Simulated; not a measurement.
Geometry relaxation, with input and output: Si3NH8F (part 1 of 2)

System: Si3NH8F.
Method: RKS PBE0-D4/def2-TZVP.

Figures and captions count atoms from 1; the log counts them from 0 in places.

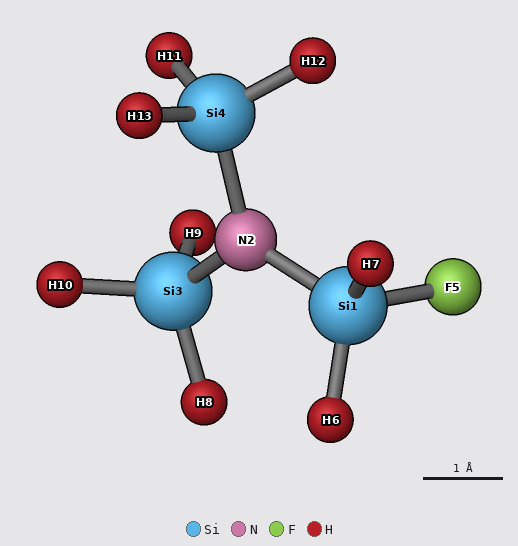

*The input geometry (ball-and-stick view, seen at an oblique angle; atoms are numbered from 1 in the order of the input).*

Bond lengths as drawn: F–Si 1.62 Å, H–Si 1.48 to 1.49 Å and N–Si 1.71 to 1.75 Å.

Summary:

| quantity | value |
| --- | --- |
| outcome | converged |
| total energy | −27962.0015 eV |
| mean-field energy | −27961.6976 eV |
| dispersion energy | −0.3039 eV |
| SCF solution under orbital rotations | stable |
| largest force (length of the vector) at the end | 0.001 eV/Å |
| dipole moment | 1.32 D |
| hardware | 4 CPU threads and a GPU, shared host |
| wall time | 39 s (CPU time 31 s) |
| peak memory | 0.88 GiB |

Input file:
```yaml
crystal:
  periodic: [false, false, false]
  atoms:
    - {symbol: Si, position_ang: [-0.175586, 1.509811, 0.843370]}
    - {symbol: N, position_ang: [-0.494653, 0.102051, -0.065346]}
    - {symbol: Si, position_ang: [-1.090900, -1.363639, 0.674211]}
    - {symbol: Si, position_ang: [-0.118713, 0.058367, -1.774315]}
    - {symbol: F, position_ang: [1.292853, 1.426859, 1.511482]}
    - {symbol: H, position_ang: [-1.118102, 1.648882, 1.972014]}
    - {symbol: H, position_ang: [-0.149276, 2.688467, -0.049940]}
    - {symbol: H, position_ang: [-1.475630, -1.040104, 2.071577]}
    - {symbol: H, position_ang: [-0.054679, -2.425143, 0.670854]}
    - {symbol: H, position_ang: [-2.276450, -1.852309, -0.077748]}
    - {symbol: H, position_ang: [0.213744, -1.341662, -2.138688]}
    - {symbol: H, position_ang: [1.026249, 0.959587, -2.051183]}
    - {symbol: H, position_ang: [-1.288051, 0.498134, -2.579757]}
basis:
  gaussian: {orbitals: def2-TZVP}
hamiltonian: {xc: pbe0, dispersion: d4}
relax: {f_tol: 0.005, max_steps: 200}
```

Launch command:
```bash
dft run in.yaml --threads 4 --pin off --events-out ev --progress --plain --max-ram 66560MiB --backend cuda --devices 0, --max-vram 37GiB
```

Log:
```
Functional definition: PBE0
  name "PBE0"
  cite "Adamo & Barone, J. Chem. Phys. 110, 6158 (1999) doi:10.1063/1.478522"
  cite "Perdew, Burke & Ernzerhof, Phys. Rev. Lett. 77, 3865 (1996) doi:10.1103/PhysRevLett.77.3865"
  parent pbe
  parameter a = 0.25
  parameter kappa = 0.804
  parameter beta = 0.06672455060314922
  exchange = (1 - a)*pbe_x(kappa = kappa, mu = beta*pi^2/3) + a*exact_x
  correlation = pbe_c(beta = beta)
1467 factors; their error is unknown
mean field evaluation 1: about -27954.5093 eV, gradient 6.4e1 eV
mean field evaluation 2: about -27941.0477 eV, gradient 9.8e1 eV
mean field evaluation 4: about -27961.5126 eV, gradient 6.4e0 eV
mean field evaluation 8: about -27961.5729 eV, gradient 3.4e-2 eV
mean field evaluation 16: about -27961.6866 eV, gradient 2.1e-5 eV
mean field -27961.68661182 eV, -1027.5730298724 hartree, gradient 2.1e-5 eV, S^2 0.000000; 0 other end points of the search recorded, 0 dependent functions left out
the calculation of the forces begins
reference -27961.68665105 eV, -1027.5730313140 hartree; 33, 33 occupied and 188, 188 virtual orbitals, 1467 factors
relax step   1: F+E_penalty+E_count = -27961.99055307 eV  Δ(F+E_penalty+E_count) = +0.000e0 eV  max|allowed force component| = 6.105e-1 eV/Å  Δτ_max = 0.0000 Å  (27 SCF iters, accepted)
these checks for a lower state are left out or cut short: starts, cluster_reference, orbital_swaps, neighbouring_geometries, increment
1467 factors; their error is unknown
mean field -27961.69224315 eV, -1027.5732368199 hartree, gradient 2.7e-5 eV, S^2 0.000000; 0 other end points of the search recorded, 0 dependent functions left out
[... from here on the field's lines of each further geometry are left out, up to the last ...]
relax step   2: F+E_penalty+E_count = -27961.99603979 eV  Δ(F+E_penalty+E_count) = -5.487e-3 eV  max|allowed force component| = 3.672e-1 eV/Å  Δτ_max = 0.0123 Å  (30 SCF iters, accepted)
relax step   3: F+E_penalty+E_count = -27961.99880222 eV  Δ(F+E_penalty+E_count) = -2.762e-3 eV  max|allowed force component| = 4.875e-2 eV/Å  Δτ_max = 0.0110 Å  (30 SCF iters, accepted)
relax step   4: F+E_penalty+E_count = -27961.99897724 eV  Δ(F+E_penalty+E_count) = -1.750e-4 eV  max|allowed force component| = 1.429e-2 eV/Å  Δτ_max = 0.0059 Å  (24 SCF iters, accepted)
relax step   5: F+E_penalty+E_count = -27961.99949562 eV  Δ(F+E_penalty+E_count) = -5.184e-4 eV  max|allowed force component| = 8.285e-3 eV/Å  Δτ_max = 0.0321 Å  (29 SCF iters, accepted)
relax step   6: F+E_penalty+E_count = -27961.99921578 eV  Δ(F+E_penalty+E_count) = +2.798e-4 eV  max|allowed force component| = 1.425e-1 eV/Å  Δτ_max = 0.1362 Å  (29 SCF iters, rejected (line search))
relax step   7: F+E_penalty+E_count = -27962.00018187 eV  Δ(F+E_penalty+E_count) = -6.862e-4 eV  max|allowed force component| = 2.100e-2 eV/Å  Δτ_max = 0.0665 Å  (29 SCF iters, accepted)
relax step   8: F+E_penalty+E_count = -27962.00018903 eV  Δ(F+E_penalty+E_count) = -7.157e-6 eV  max|allowed force component| = 8.704e-2 eV/Å  Δτ_max = 0.0791 Å  (29 SCF iters, accepted)
relax step   9: F+E_penalty+E_count = -27962.00052453 eV  Δ(F+E_penalty+E_count) = -3.355e-4 eV  max|allowed force component| = 5.377e-2 eV/Å  Δτ_max = 0.0181 Å  (29 SCF iters, accepted)
relax step  10: F+E_penalty+E_count = -27962.00067999 eV  Δ(F+E_penalty+E_count) = -1.555e-4 eV  max|allowed force component| = 2.514e-2 eV/Å  Δτ_max = 0.0086 Å  (30 SCF iters, accepted)
relax step  11: F+E_penalty+E_count = -27962.00092659 eV  Δ(F+E_penalty+E_count) = -2.466e-4 eV  max|allowed force component| = 7.576e-3 eV/Å  Δτ_max = 0.0329 Å  (28 SCF iters, accepted)
relax step  12: F+E_penalty+E_count = -27962.00078861 eV  Δ(F+E_penalty+E_count) = +1.380e-4 eV  max|allowed force component| = 7.789e-2 eV/Å  Δτ_max = 0.1146 Å  (28 SCF iters, rejected (line search))
relax step  13: F+E_penalty+E_count = -27962.00121330 eV  Δ(F+E_penalty+E_count) = -2.867e-4 eV  max|allowed force component| = 1.381e-2 eV/Å  Δτ_max = 0.0556 Å  (29 SCF iters, accepted)
relax step  14: F+E_penalty+E_count = -27962.00119243 eV  Δ(F+E_penalty+E_count) = +2.087e-5 eV  max|allowed force component| = 4.663e-2 eV/Å  Δτ_max = 0.0654 Å  (29 SCF iters, rejected (line search))
relax step  15: F+E_penalty+E_count = -27962.00133626 eV  Δ(F+E_penalty+E_count) = -1.230e-4 eV  max|allowed force component| = 1.363e-2 eV/Å  Δτ_max = 0.0318 Å  (29 SCF iters, accepted)
relax step  16: F+E_penalty+E_count = -27962.00136067 eV  Δ(F+E_penalty+E_count) = -2.441e-5 eV  max|allowed force component| = 1.993e-2 eV/Å  Δτ_max = 0.0477 Å  (29 SCF iters, accepted)
relax step  17: F+E_penalty+E_count = -27962.00140799 eV  Δ(F+E_penalty+E_count) = -4.732e-5 eV  max|allowed force component| = 1.560e-2 eV/Å  Δτ_max = 0.0040 Å  (23 SCF iters, accepted)
relax step  18: F+E_penalty+E_count = -27962.00143302 eV  Δ(F+E_penalty+E_count) = -2.503e-5 eV  max|allowed force component| = 4.461e-4 eV/Å  Δτ_max = 0.0041 Å  (23 SCF iters, accepted)
relax step  19: F+E_penalty+E_count = -27962.00143589 eV  Δ(F+E_penalty+E_count) = -2.865e-6 eV  max|allowed force component| = 1.098e-3 eV/Å  Δτ_max = 0.0071 Å  (22 SCF iters, accepted)
the calculation of the forces begins
reference -27961.69759066 eV, -1027.5734333372 hartree; 33, 33 occupied and 188, 188 virtual orbitals, 1467 factors
relax step  20: F+E_penalty+E_count = -27962.00143684 eV  Δ(F+E_penalty+E_count) = -9.572e-7 eV  max|allowed force component| = 8.403e-4 eV/Å  Δτ_max = 0.0057 Å  (23 SCF iters, accepted)
1467 factors; their error is unknown
mean field evaluation 160: about -27961.6976 eV, gradient 2.4e-3 eV
```

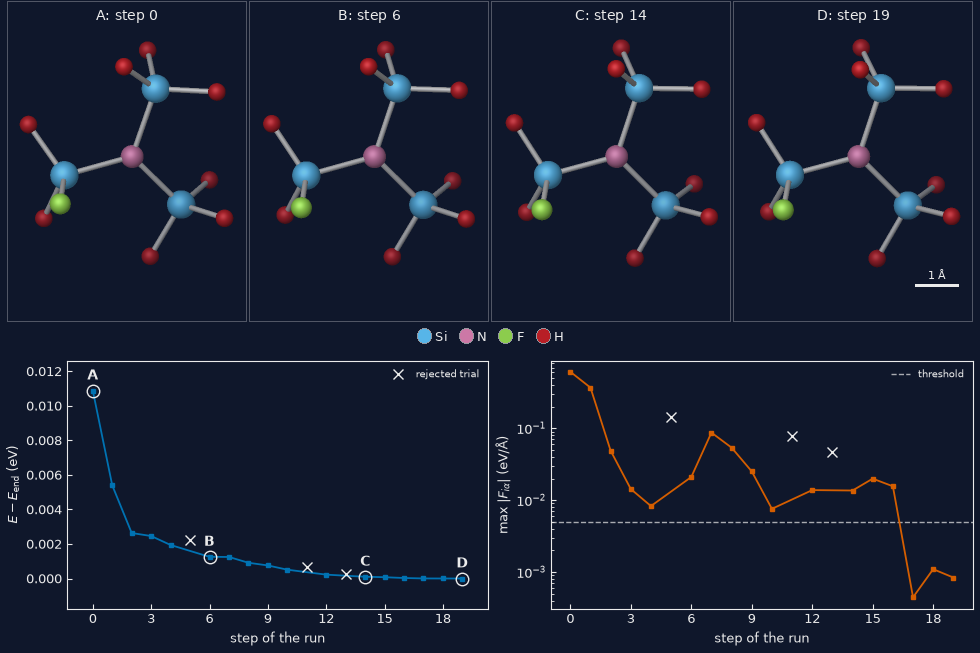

*Frames of the relaxation (ball-and-stick view, seen at a tilt) above the curves, on which the letters mark them (the first geometry is step 0 here and step 1 in the log).*

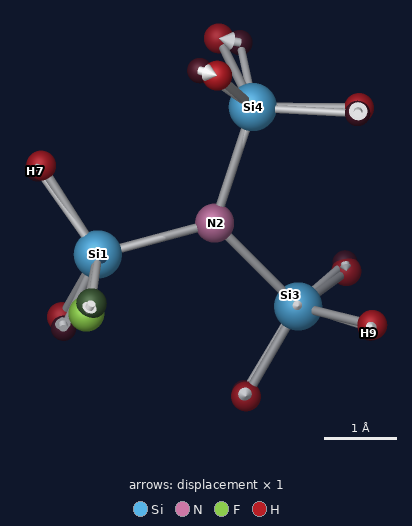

*Start (faint) and end (solid) with the displacements as white arrows, at true length (ball-and-stick view, seen at a tilt). The two geometries are laid on each other by the best rigid fit.*

H11 moves most after the best rigid fit: 0.34 Å. By element the largest moves are H 0.34 Å, F 0.22 Å, Si 0.09 Å, N 0.02 Å. Among the contacts that change: Si1–F5 1.615 → 1.599 Å, Si1–N2 1.706 → 1.713 Å. After 19 geometry steps the energy has fallen by 0.011 eV. The largest force component goes from 0.61 to 0.00084 eV/Å. The line search rejected the trial steps at points 5, 11, 13 (counted from 0) and went back. (Atoms are counted from 1 in the order of the input.)

```
mean field -27961.69755156 eV, -1027.5734319005 hartree, gradient 1.5e-5 eV, S^2 0.000000; 1 other end points of the search recorded, 0 dependent functions left out
the calculation of the forces begins
reference -27961.69759066 eV, -1027.5734333372 hartree; 33, 33 occupied and 188, 188 virtual orbitals, 1467 factors
Total energy: -27962.00147594 eV, -1027.5846009153 hartree
Atom 0 at    -0.226833     1.520447     0.838417 Å, force     0.000698     0.000170     0.000619 eV/Å
Atom 1 at    -0.474825     0.089490    -0.070473 Å, force     0.000035     0.000552    -0.000840 eV/Å
Atom 2 at    -1.002382    -1.386429     0.691874 Å, force     0.000384    -0.000154     0.000310 eV/Å
Atom 3 at    -0.136699     0.076770    -1.781262 Å, force     0.000278    -0.000488     0.000383 eV/Å
Atom 4 at     1.137393     1.449007     1.668956 Å, force    -0.000595    -0.000115    -0.000328 eV/Å
Atom 5 at    -1.304927     1.714267     1.831581 Å, force     0.000008     0.000175    -0.000077 eV/Å
Atom 6 at    -0.105879     2.653767    -0.108730 Å, force    -0.000104    -0.000017     0.000097 eV/Å
Atom 7 at    -1.298331    -1.075864     2.113760 Å, force    -0.000352     0.000059     0.000120 eV/Å
Atom 8 at     0.049243    -2.432608     0.619566 Å, force    -0.000193    -0.000167    -0.000287 eV/Å
Atom 9 at    -2.225149    -1.905184     0.024835 Å, force     0.000302    -0.000141    -0.000086 eV/Å
Atom 10 at    -0.113836    -1.344318    -2.216855 Å, force    -0.000402    -0.000215     0.000063 eV/Å
Atom 11 at     1.177385     0.710371    -2.057361 Å, force    -0.000005     0.000332    -0.000011 eV/Å
Atom 12 at    -1.184353     0.799585    -2.547778 Å, force    -0.000054     0.000009     0.000038 eV/Å
Dipole moment:    -0.213144    -0.050700    -0.166430 e Å
```

Trajectory as extended XYZ (Å, eV, eV/Å), 20 frames, from step=1 to step=20:
```
13
Properties=species:S:1:pos:R:3:forces:R:3 step=1 energy=-27961.99055
Si   -0.1756    1.5098    0.8434    0.6105   0.0638   0.3278
N    -0.4947    0.1021   -0.0653   -0.0468  -0.1926  -0.1746
Si   -1.0909   -1.3636    0.6742   -0.0141   0.1333   0.0099
Si   -0.1187    0.0584   -1.7743   -0.1198   0.0862   0.1265
F     1.2929    1.4269    1.5115   -0.3961   0.0396  -0.1629
H    -1.1181    1.6489    1.9720   -0.0664  -0.0072  -0.0241
H    -0.1493    2.6885   -0.0499   -0.0525   0.0031  -0.0403
H    -1.4756   -1.0401    2.0716    0.0019  -0.0227  -0.0083
H    -0.0547   -2.4251    0.6709    0.0110  -0.0261  -0.0050
H    -2.2765   -1.8523   -0.0777    0.0080  -0.0248  -0.0014
H     0.2137   -1.3417   -2.1387    0.0207  -0.0231  -0.0103
H     1.0262    0.9596   -2.0512    0.0232  -0.0159  -0.0117
H    -1.2881    0.4981   -2.5798    0.0205  -0.0137  -0.0255
13
Properties=species:S:1:pos:R:3:forces:R:3 step=2 energy=-27961.99604
Si   -0.1641    1.5091    0.8478    0.3672   0.0650   0.2175
N    -0.4891    0.1014   -0.0636   -0.0518  -0.1192  -0.1245
Si   -1.0915   -1.3602    0.6767    0.0179   0.0398  -0.0119
Si   -0.1262    0.0637   -1.7738   -0.0143   0.0051   0.0762
F     1.2964    1.4301    1.5211   -0.2917   0.0286  -0.1228
H    -1.1239    1.6481    1.9633   -0.0191  -0.0072  -0.0089
H    -0.1506    2.6842   -0.0524   -0.0094  -0.0046  -0.0176
H    -1.4777   -1.0431    2.0745   -0.0011  -0.0012  -0.0063
H    -0.0580   -2.4259    0.6728    0.0089  -0.0086   0.0049
H    -2.2722   -1.8570   -0.0779   -0.0032   0.0049  -0.0011
H     0.2128   -1.3355   -2.1400   -0.0053  -0.0138  -0.0081
H     1.0262    0.9550   -2.0550   -0.0016   0.0085  -0.0032
H    -1.2913    0.4993   -2.5870    0.0035   0.0028   0.0059
13
Properties=species:S:1:pos:R:3:forces:R:3 step=3 energy=-27961.99880
Si   -0.1557    1.5090    0.8510   -0.0487   0.0134  -0.0095
N    -0.4857    0.0991   -0.0640    0.0010  -0.0147  -0.0110
Si   -1.0881   -1.3601    0.6762    0.0035  -0.0003  -0.0043
Si   -0.1279    0.0638   -1.7718    0.0020  -0.0018   0.0057
F     1.2892    1.4332    1.5289    0.0408   0.0018   0.0231
H    -1.1296    1.6471    1.9554    0.0024   0.0010  -0.0060
H    -0.1450    2.6786   -0.0576    0.0055  -0.0047   0.0007
H    -1.4778   -1.0427    2.0726    0.0008   0.0019   0.0057
H    -0.0548   -2.4273    0.6767   -0.0048   0.0009   0.0021
H    -2.2694   -1.8548   -0.0791    0.0029  -0.0034  -0.0013
H     0.2052   -1.3368   -2.1436   -0.0003   0.0070  -0.0036
H     1.0232    0.9566   -2.0557    0.0023  -0.0052  -0.0026
H    -1.2927    0.5036   -2.5825   -0.0074   0.0039   0.0010
13
Properties=species:S:1:pos:R:3:forces:R:3 step=4 energy=-27961.99898
Si   -0.1559    1.5092    0.8512   -0.0143  -0.0024  -0.0055
N    -0.4832    0.0978   -0.0638    0.0024  -0.0002   0.0017
Si   -1.0870   -1.3606    0.6766    0.0050  -0.0031   0.0006
Si   -0.1288    0.0643   -1.7722    0.0041  -0.0001  -0.0012
F     1.2878    1.4347    1.5344    0.0062   0.0004   0.0068
H    -1.1329    1.6487    1.9522    0.0002   0.0013  -0.0033
H    -0.1416    2.6771   -0.0593    0.0038  -0.0025  -0.0003
H    -1.4768   -1.0423    2.0729   -0.0012   0.0015   0.0008
H    -0.0550   -2.4289    0.6789    0.0000   0.0006   0.0014
H    -2.2672   -1.8563   -0.0798    0.0004   0.0004   0.0000
H     0.2027   -1.3355   -2.1474   -0.0038   0.0014  -0.0017
H     1.0240    0.9543   -2.0577   -0.0006  -0.0005  -0.0015
H    -1.2953    0.5068   -2.5794   -0.0021   0.0033   0.0022
13
Properties=species:S:1:pos:R:3:forces:R:3 step=5 energy=-27961.99950
Si   -0.1592    1.5087    0.8503   -0.0028   0.0044   0.0083
N    -0.4786    0.0958   -0.0644    0.0042   0.0004  -0.0027
Si   -1.0766   -1.3636    0.6785   -0.0008  -0.0016   0.0008
Si   -0.1335    0.0670   -1.7747   -0.0026  -0.0026   0.0081
F     1.2713    1.4293    1.5608   -0.0017  -0.0025  -0.0007
H    -1.1537    1.6607    1.9338   -0.0022   0.0019  -0.0016
H    -0.1218    2.6712   -0.0662    0.0021   0.0013  -0.0032
H    -1.4680   -1.0424    2.0741    0.0010  -0.0004  -0.0026
H    -0.0404   -2.4274    0.6841    0.0020  -0.0022   0.0012
H    -2.2550   -1.8655   -0.0767    0.0012   0.0000   0.0015
H     0.1722   -1.3365   -2.1572   -0.0009  -0.0023  -0.0052
H     1.0316    0.9395   -2.0637    0.0021  -0.0004  -0.0019
H    -1.2975    0.5326   -2.5722   -0.0016   0.0038  -0.0019
```

Hardware used: one NVIDIA H100 GPU, with 4 threads of AMD EPYC 7R13. The machine and GPU were shared, and the program was a development build.
